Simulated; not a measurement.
# Mo$_{16}$F (slab): what the fields show

The calculation's input:

```
crystal:
  lattice:
    - [6.2605007525, 0.0, 0.0]
    - [0.0, 6.2605007525, 0.0]
    - [0.0, 0.0, 21.9767982496]
  atoms:
    - { symbol: Mo, position: [0.25, 0.25, 0.1820101343] }
    - { symbol: Mo, position: [0.25, 0.75, 0.1820101343] }
    - { symbol: Mo, position: [0.75, 0.25, 0.1820101343] }
    - { symbol: Mo, position: [0.75, 0.75, 0.1820101343] }
    - { symbol: Mo, position: [0.0, 0.0, 0.2532272957] }
    - { symbol: Mo, position: [0.0, 0.5, 0.2532272957] }
    - { symbol: Mo, position: [0.5, 0.0, 0.2532272957] }
    - { symbol: Mo, position: [0.5, 0.5, 0.2532272957] }
    - { symbol: Mo, position: [0.25, 0.25, 0.3271327589] }
    - { symbol: Mo, position: [0.25, 0.75, 0.3271327589] }
    - { symbol: Mo, position: [0.75, 0.25, 0.3271327589] }
    - { symbol: Mo, position: [0.75, 0.75, 0.3271327589] }
    - { symbol: Mo, position: [0.0, 0.0, 0.3902660502] }
    - { symbol: Mo, position: [0.0, 0.5, 0.3902660502] }
    - { symbol: Mo, position: [0.5, 0.0, 0.3902660502] }
    - { symbol: Mo, position: [0.5, 0.5, 0.3902660502] }
    - { symbol: F, position: [0.0, 0.125, 0.5449746644] }
basis:
  ecutwfc: 420
kpoints:
  mp_grid: { grid: [5, 5, 1] }
hamiltonian:
  xc: pbe
  pseudopotentials: { kind: paw, paw: { folder: soft_1 } }
  dispersion: d3bj
scf:
  occupations: { method: gaussian, width: 0.1 }
output:
  forces: true
  eigenvalues: true
  write_density: true
  write_potential: true
  elf: true
  volumetric_format: npy
efield:
  axis: 3
  dipole_correction: true
  ramp_width: 0.04
```

Launched as:

```sh
dft run input.yaml --threads 4 --pin off --max-ram 12288MiB --backend cpu --events-out ev --progress --plain --runs-dir out
```

A point of a scan over the structure, not its minimum; not relaxed (largest force 1.7 eV/Å); computed without spin polarisation; PAW files of the earlier set (soft_1).

Theory: DFT PBE+D3(BJ), scalar-relativistic, plane waves, PAW.

In a PAW calculation such maps are meaningful between the atoms, not at the nuclei.

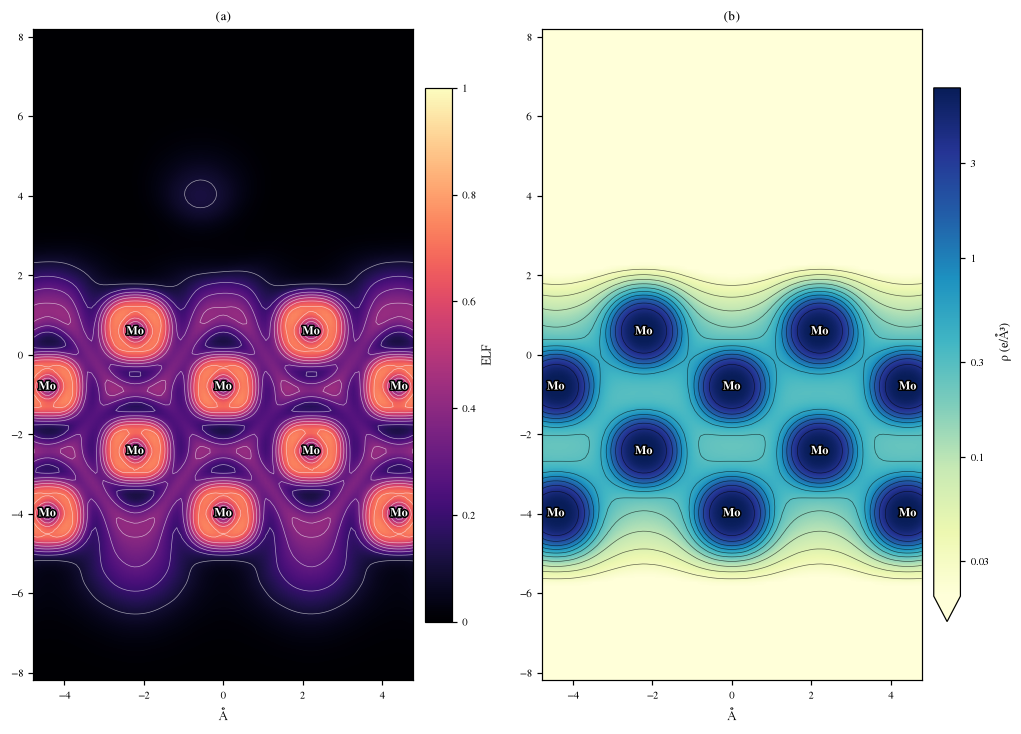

Figure 1. (a) ELF; (b) valence pseudo-density on the (110) plane of the calculation cell, a cut from vacuum to vacuum.

Read the bonding off the picture.

- Atoms in the plane: Mo.
- Mo–Mo (2.61 Å): ρ is about 0.48 e/Å³ halfway; the ELF is about 0.35 at the midpoint.
- Mo–Mo (2.71 Å): ρ at the midpoint is about 0.41 e/Å³; the ELF is about 0.35 at the midpoint.
- The density dies away to nearly zero in the vacuum.
- The features right at Mo lie inside the PAW spheres, where the map follows smoothed inner orbitals and isn't to be read closely.

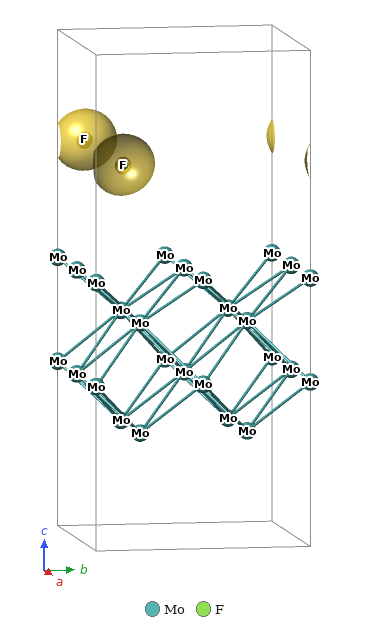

Figure 2. Isosurface of the electron localisation function at 0.65 (yellow), seen slightly off an axis. Only the valence region is drawn (cores and ρ < 0.01 e/Å³ removed). Sticks mark near contacts.

Describe the localisation domains.

The ELF exceeds this value in one region wrapped around F (its valence shell), counted in one cell of 17 atoms. Counts are for one cell; the picture repeats the cell along the surface. Along the contacts the grid gives the following. Mo–F (3.49 Å): the ELF is about 0.05 at the midpoint: no shared electron pair shows on this line.

Does the calculation make it a metal, or give it a gap?

It is gapless in this calculation (a metal or semimetal).

The PBE+D3(BJ) single point behind this (17 atoms in its input) needed 4.2 min on 4 threads of Arm Neoverse V2, with a peak memory of 2.8 GiB. The host was shared with other jobs. The program was a development build.
